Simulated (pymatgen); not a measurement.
# Reading strain from powder lines: KCdF₃

KCdF₃ (space group Pnma, No. 62), a = 6.103 Å, b = 8.660 Å and c = 6.103 Å. Kinematic patterns for Cu Kα radiation (1.5418 Å), computed for this cell and for copies with all axes scaled by −1.0 % and +1.0 %.

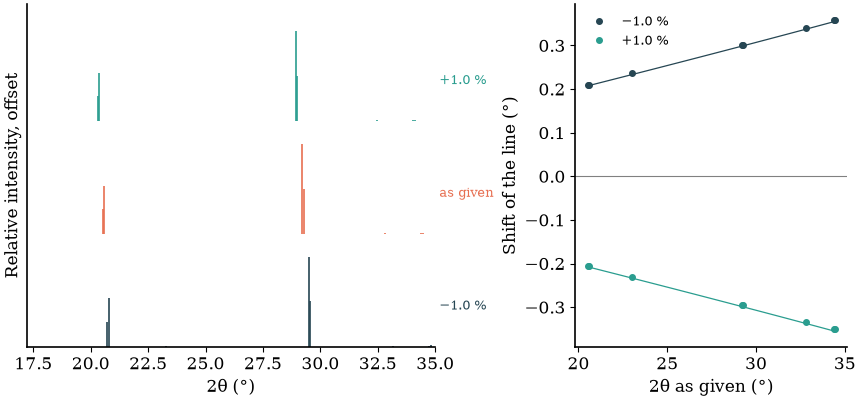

When every axis shrinks by 1.0 %, (020) at 20.51° moves by 0.21° and (211) at 34.45° by 0.36°. Differentiating Bragg's law gives Δ(2θ) = −2 tan θ · Δd/d (the curves on the right), so the same strain shifts lines at high angles most. That's why lattice constants are best taken from them.

Measured cost of the runs behind these results (pymatgen, X-ray powder pattern, KCdF3): 3 runs, 1.1 s each, on 1 thread of Arm Neoverse V2, shared host.
